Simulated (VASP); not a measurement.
**Ge: single-point calculation (part 1 of 2)**

Ge (Fd-3m, 8 atoms in the cell), computed with Kohn-Sham DFT of a periodic cell, PBEsol, VASP PAW PBE potentials, recommended, no spin polarisation (VASP 6.6.1).

The structure derives from an entry of the Crystallography Open Database. It belongs to a series of runs on one base structure; here: grid = ENCUT=600 dk=0.45 cell=2x2x1 ISMEAR=0 SIGMA=0.05 LREAL=Auto EDIFF=1e-06.

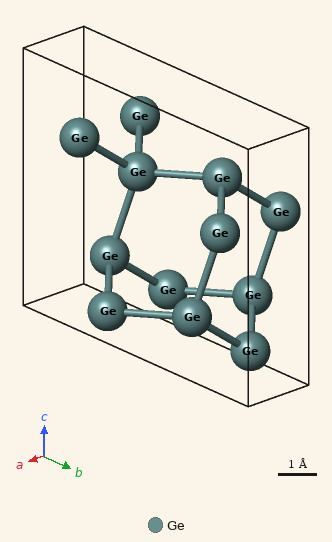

The structure as given in the input (ball-and-stick view of the reduced cell, seen slightly off an axis). An atom can appear more than once, as a periodic image. Near neighbours in the periodic cell (some may lie outside the picture): Ge has 4 Ge at 2.45 Å.

**INCAR**
```
SYSTEM = Ge
PREC     = Accurate       ! precision mode
ENCUT    = 600            ! plane-wave cutoff, eV
EDIFF    = 1E-6           ! SCF threshold, eV
ISMEAR   = 0              ! smearing method
SIGMA    = 0.05           ! smearing width, eV
LREAL    = Auto         
LASPH    = .TRUE.         ! aspherical terms in the spheres
NELM     = 120            ! most SCF steps
ALGO     = Fast           ! electronic algorithm
ISIF     = 2              ! what is computed and relaxed
LWAVE    = .FALSE.        ! write WAVECAR
LCHARG   = .FALSE.        ! write CHGCAR
GGA      = PS             ! functional
NBANDS   = 64             ! bands
```

**KPOINTS**
```
regular mesh
0
G
  5 5 5
  0 0 0
```

**POSCAR**
```
Ge
1.0
    0.0000000000      5.6578200000      5.6578200000
    5.6578200000      0.0000000000      5.6578200000
    2.8289100000      2.8289100000      0.0000000000
Ge
8
Direct
    0.3750000000      0.3750000000      0.7500000000
    0.3750000000      0.8750000000      0.7500000000
    0.8750000000      0.3750000000      0.7500000000
    0.8750000000      0.8750000000      0.7500000000
    0.2500000000      0.2500000000      0.5000000000
    0.2500000000      0.7500000000      0.5000000000
    0.7500000000      0.2500000000      0.5000000000
    0.7500000000      0.7500000000      0.5000000000
```

Hardware: 1 thread of AMD EPYC (Zen 3), 360 GiB of memory available, shared host.

Launch command:
```bash
cat potpaw_PBE.64/Ge_d/POTCAR > POTCAR
mpirun -np 1 vasp_std > vasp.out
```

**OSZICAR**
```
N       E                     dE             d eps       ncg     rms          rms(c)
DAV:   1     0.147781671781E+04    0.14778E+04   -0.56282E+04  4168   0.525E+03
DAV:   2     0.267247672828E+03   -0.12106E+04   -0.11776E+04  3456   0.132E+03
DAV:   3    -0.101174002604E+02   -0.27737E+03   -0.26810E+03  3552   0.305E+02
DAV:   4    -0.389706076891E+02   -0.28853E+02   -0.28132E+02  4008   0.102E+02
DAV:   5    -0.400032487777E+02   -0.10326E+01   -0.10271E+01  3840   0.223E+01    0.667E+00
RMM:   6    -0.396031115699E+02    0.40014E+00   -0.41121E-01  4114   0.425E+00    0.384E+00
RMM:   7    -0.394066315123E+02    0.19648E+00   -0.40036E-01  4181   0.368E+00    0.297E-01
RMM:   8    -0.394159836915E+02   -0.93522E-02   -0.76784E-02  4318   0.176E+00    0.239E-01
RMM:   9    -0.394186322961E+02   -0.26486E-02   -0.21452E-02  5009   0.790E-01    0.253E-01
RMM:  10    -0.394190138460E+02   -0.38155E-03   -0.20148E-03  4483   0.272E-01    0.123E-01
RMM:  11    -0.394190273410E+02   -0.13495E-04   -0.91680E-04  4251   0.240E-01    0.400E-02
RMM:  12    -0.394190538171E+02   -0.26476E-04   -0.26207E-04  5258   0.826E-02    0.353E-02
RMM:  13    -0.394190566038E+02   -0.27867E-05   -0.28110E-05  3922   0.231E-02    0.316E-02
RMM:  14    -0.394190419832E+02    0.14621E-04   -0.10281E-05  3089   0.128E-02    0.469E-02
RMM:  15    -0.394190367524E+02    0.52307E-05   -0.18498E-05  3450   0.140E-02    0.878E-02
RMM:  16    -0.394190374428E+02   -0.69032E-06   -0.26851E-06  2817   0.138E-02
   1 F= -.39419037E+02 E0= -.39418673E+02  d E =-.728576E-03
```

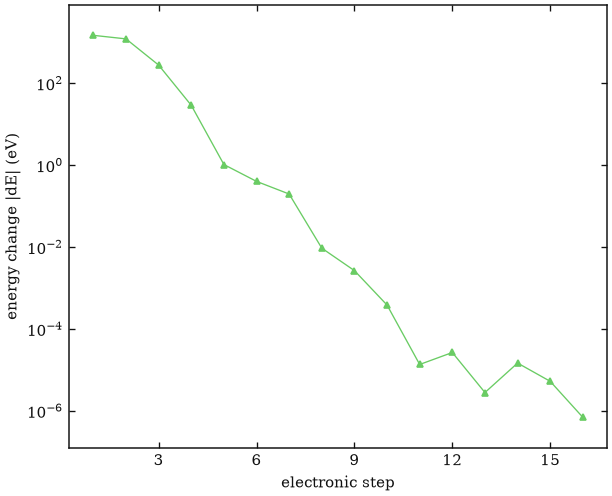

Convergence of the self-consistent field: energy change |dE| against the electronic step. It takes 16 electronic steps.

**Parts of OUTCAR**
```
SYSTEM = Ge
   PREC = Accurate
   ENCUT = 600
   EDIFF = 1E-6
   ISMEAR = 0
   LREAL = Auto
   LASPH = .TRUE.
   NELM = 120
   ISIF = 2
   GGA = PS

 Found     27 irreducible k-points:

 Following reciprocal coordinates:
            Coordinates               Weight
  0.000000  0.000000  0.000000      1.000000
  0.200000  0.000000  0.000000      4.000000
  0.400000  0.000000  0.000000      4.000000
  0.200000  0.200000  0.000000      2.000000
  0.400000  0.200000  0.000000      4.000000
 -0.400000  0.200000  0.000000      4.000000
   k-points           NKPTS =     27   k-points in BZ     NKDIM =     27   number of bands    NBANDS=     64
   number of dos      NEDOS =    301   number of ions     NIONS =      8
   total plane-waves  NPLWV = 131072
   dimension x,y,z NGX =    64 NGY =   64 NGZ =   32
   dimension x,y,z NGXF=   128 NGYF=  128 NGZF=   64
   ions per type =               8
   NGX,Y,Z   is equivalent  to a cutoff of  13.30, 13.30, 13.30 a.u.
   NGXF,Y,Z  is equivalent  to a cutoff of  26.59, 26.59, 26.59 a.u.
 SYSTEM =  Ge
   PREC   = accura    normal or accurate (medium, high low for compatibility)
   ISTART =      0    job   : 0-new  1-cont  2-samecut
   ICHARG =      2    charge: 1-file 2-atom 10-const
   ISPIN  =      1    spin polarized calculation?
   LNONCOLLINEAR =      F non collinear calculations
   LSORBIT =      F    spin-orbit coupling
   LASPH  =      T    aspherical Exc in radial PAW
   ENCUT  =  600.0 eV  44.10 Ry    6.64 a.u.  15.98 15.98  7.99*2*pi/ulx,y,z
   NELM   =    120;   NELMIN=  2; NELMDL= -5     # of ELM steps
   EDIFF  = 0.1E-05   stopping-criterion for ELM
   LREAL  =      T    real-space projection
   EDIFFG = 0.1E-04   stopping-criterion for IOM
   NSW    =      0    number of steps for IOM
   IBRION =     -1    ionic relax: 0-MD 1-quasi-New 2-CG
   NFREE  =      0    steps in history (QN), initial steepest desc. (CG)
   ISIF   =      2    stress and relaxation
   ISYM   =      2    0-nonsym 1-usesym 2-fastsym
   POTIM  = 0.5000    time-step for ionic-motion
   TEBEG  =    0.0;   TEEND  =   0.0 temperature during run
   PSTRESS=    0.0 pullay stress
   NELECT =     112.0000    total number of electrons
   NUPDOWN=      -1.0000    fix difference up-down
   EMIN   =  10.00;   EMAX   =-10.00  energy-range for DOS
   EFERMI =   0.00;   METHOD = LEGACY
   ISMEAR =     0;   SIGMA  =   0.05  broadening in eV -4-tet -1-fermi 0-gaus
   EFERMI_NEDOS =   21; number of points for ismear=-14 and -15
   IALGO  =     68    algorithm
   IMIX   =      4    mixing-type and parameters
     AMIX     =   0.40;   BMIX     =  1.00
     AMIX_MAG =   1.60;   BMIX_MAG =  1.00
  volume/ion in A,a.u.               =      22.64       152.78
  Fermi-wavevector in a.u.,A,eV,Ry     =   1.394756  2.635708 26.468033  1.945346
  Thomas-Fermi vector in A             =   2.518275
   LORBIT       =      0    0 simple, 1 ext, 2 COOP (PROOUT), +10 PAW based schemes
   GGA     = PS    functional components
   LHFCALC =     F    Hartree Fock is set to
   AEXX    =    0.0000 exact exchange contribution
   IVDW    =     0    specifies the selected vdW correction
   LEPSILON=     F    determine dielectric tensor
   LRPA    =     F    only Hartree local field effects (RPA)
 non-spin polarized calculation
 RMM-DIIS sequential band-by-band and
 Gauss-broadening in eV      SIGMA  =   0.05
  energy-cutoff  :      600.00
  volume of cell :      181.11
 maximum number of plane-waves:      6062
   NGX = 31   NGY = 31   NGZ = 15

 number of electron     112.0000053 magnetization

 Free energy of the ion-electron system (eV)
  ---------------------------------------------------
  ext. energy  EPLUGINS =         0.00000000
  ---------------------------------------------------
  free energy    TOTEN  =       -39.41903744 eV

  energy without entropy =      -39.41830887  energy(sigma->0) =      -39.41867315

 E-fermi :   4.8872     XC(G=0): -10.1268     alpha+bet :-10.4155

 val. band max:        4.8667717864   @ k =   0.0000   0.0000   0.0000
 cond. band min:       4.9851374331   @ k =   0.0000   0.0000   0.0000
 fundamental gap:      0.1183656468
 Fermi energy:         4.8872068589

 k-point     1 :       0.0000    0.0000    0.0000
  band No.  band energies     occupation
      1     -19.9310      2.00000
      2     -19.9272      2.00000
      3     -19.9195      2.00000
      4     -19.9195      2.00000
      5     -19.9177      2.00000
      6     -19.9177      2.00000
      7     -19.8969      2.00000
      8     -19.8932      2.00000
      9     -19.8929      2.00000
     10     -19.8779      2.00000
     11     -19.8779      2.00000
     12     -19.8594      2.00000
     13     -19.8562      2.00000
     14     -19.8441      2.00000
     15     -19.8402      2.00000
     16     -19.8163      2.00000
     17     -19.8163      2.00000
     18     -19.8141      2.00000
     19     -19.8141      2.00000
     20     -19.7406      2.00000
     21     -19.7406      2.00000
     22     -19.6868      2.00000
     23     -19.6828      2.00000
     24     -19.6813      2.00000
     25     -19.6813      2.00000
     26     -19.6787      2.00000
     27     -19.6787      2.00000
     28     -19.6675      2.00000
     29     -19.6675      2.00000
     30     -19.6482      2.00000
     31     -19.6444      2.00000
     32     -19.6441      2.00000
     33     -19.6336      2.00000
     34     -19.6304      2.00000
     35     -19.6055      2.00000
     36     -19.6055      2.00000
     37     -19.6035      2.00000
     38     -19.6035      2.00000
     39     -19.5932      2.00000
     40     -19.5895      2.00000
     41      -7.9324      2.00000
     42      -5.8339      2.00000
     43      -5.8339      2.00000
     44      -4.0377      2.00000
     45      -4.0363      2.00000
     46      -2.7625      2.00000
     47      -2.7625      2.00000
     48       1.7756      2.00000
     49       1.7779      2.00000
     50       3.4549      2.00000
     51       3.4549      2.00000
     52       3.4577      2.00000
     53       3.4577      2.00000
     54       4.8588      1.57824
     55       4.8641      1.48715
     56       4.8641      1.48666
     57       4.8668      1.43673
     58       4.9851      0.00561
     59       4.9851      0.00561
     60       5.5280      0.00000
     61       5.5287      0.00000
     62       7.3946      0.00000
     63       7.3950      0.00000
     64       7.3980      0.00000

 k-point     2 :       0.2000    0.0000    0.0000
  band No.  band energies     occupation
      1     -19.9357      2.00000
      2     -19.9290      2.00000
      3     -19.9267      2.00000
      4     -19.9192      2.00000
      5     -19.9187      2.00000
      6     -19.9170      2.00000
      7     -19.9008      2.00000
      8     -19.8989      2.00000
      9     -19.8935      2.00000
     10     -19.8796      2.00000
     11     -19.8672      2.00000
     12     -19.8527      2.00000
     13     -19.8511      2.00000
     14     -19.8483      2.00000
     15     -19.8181      2.00000
     16     -19.8160      2.00000
     17     -19.8159      2.00000
     18     -19.8094      2.00000
     19     -19.8089      2.00000
     20     -19.7588      2.00000
     21     -19.7234      2.00000
     22     -19.7114      2.00000
     23     -19.6955      2.00000
     24     -19.6826      2.00000
     25     -19.6802      2.00000
     26     -19.6777      2.00000
     27     -19.6720      2.00000
     28     -19.6709      2.00000
     29     -19.6656      2.00000
     30     -19.6551      2.00000
     31     -19.6531      2.00000
     32     -19.6486      2.00000
     33     -19.6253      2.00000
     34     -19.6229      2.00000
     35     -19.6064      2.00000
     36     -19.6044      2.00000
     37     -19.6017      2.00000
     38     -19.5968      2.00000
     39     -19.5905      2.00000
     40     -19.5894      2.00000
     41      -7.8100      2.00000
     42      -6.2124      2.00000
     43      -5.7729      2.00000
     44      -4.7100      2.00000
     45      -3.2851      2.00000
     46      -2.6714      2.00000
     47      -2.1341      2.00000
     48       1.4090      2.00000
     49       1.8928      2.00000
     50       2.4974      2.00000
     51       2.9862      2.00000
     52       3.2186      2.00000
     53       3.5415      2.00000
     54       3.5443      2.00000
     55       4.6321      2.00000
     56       4.6348      2.00000
     57       5.0688      0.00000
     58       5.6093      0.00000
     59       5.8546      0.00000
     60       5.9592      0.00000
     61       6.3608      0.00000
     62       7.7047      0.00000
     63       7.7078      0.00000
     64       7.9769      0.00000
```
